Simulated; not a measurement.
## Single-point calculation, with input and output: SnH3SO (charge −1)

System: SnH3SO, charge −1.
Method: RKS PBE-D4/def2-TZVPPD.

The geometry comes from this level: PBE0-D4/def2-TZVPD.

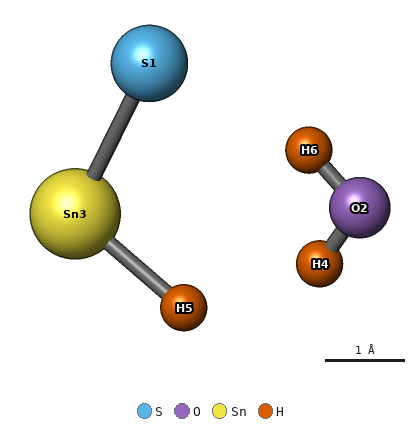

**Figure 1.** The structure as given in the input (ball-and-stick view, seen at a tilt; atoms are numbered from 1 in the order of the input). Sticks mark near contacts.

### Input file
```yaml
crystal:
  periodic: [false, false, false]
  atoms:
    - {symbol: S, position_ang: [-0.049197, -1.373026, 1.669595]}
    - {symbol: O, position_ang: [-1.045659, 1.221546, -0.106728]}
    - {symbol: Sn, position_ang: [1.548342, -1.719832, 0.030491]}
    - {symbol: H, position_ang: [-0.337530, 0.962127, -0.709832]}
    - {symbol: H, position_ang: [1.154020, -0.326934, -1.105524]}
    - {symbol: H, position_ang: [-0.944585, 0.529567, 0.578174]}
basis:
  gaussian: {orbitals: "def2-TZVPPD.json"}
total_charge: -1
hamiltonian: {xc: pbe, dispersion: d4}
```

Launch command:
```bash
dft run in.yaml --threads 2 --pin off --events-out ev --progress --plain --max-ram 4352MiB
```

### Output
```
Functional definition: PBE
  name "PBE"
  cite "Perdew, Burke & Ernzerhof, Phys. Rev. Lett. 77, 3865 (1996) doi:10.1103/PhysRevLett.77.3865"
  parent pbe
  parameter kappa = 0.804
  parameter beta = 0.06672455060314922
  exchange = pbe_x(kappa = kappa, mu = beta*pi^2/3)
  correlation = pbe_c(beta = beta)
1083 factors; their error is unknown
mean field evaluation 1: about -18758.4564 eV, gradient 2.7e1 eV
mean field evaluation 2: about -18753.1814 eV, gradient 5.6e1 eV
mean field evaluation 4: about -18759.8217 eV, gradient 7.0e0 eV
mean field evaluation 8: about -18759.9690 eV, gradient 1.4e-1 eV
mean field evaluation 16: about -18759.9516 eV, gradient 1.0e-4 eV
mean field -18759.95155024 eV, -689.4155035195 hartree, gradient 3.8e-5 eV, S^2 0.000000; 0 other end points of the search recorded, 0 dependent functions left out
reference -18759.95159643 eV, -689.4155052169 hartree; 25, 25 occupied and 173, 173 virtual orbitals, 1083 factors
Total energy: -18760.09380810 eV, -689.4207313995 hartree
```

### Key numbers

| quantity | value |
| --- | --- |
| outcome | converged |
| total energy | −18760.0938 eV |
| mean-field energy | −18759.9516 eV |
| dispersion energy | −0.1422 eV |
| SCF solution under orbital rotations | stable |
| hardware | 2 threads of Arm Neoverse V1, 23 GiB of memory available, shared host |
| wall time | 2.6 s (CPU time 4.9 s) |
| peak memory | 0.22 GiB |
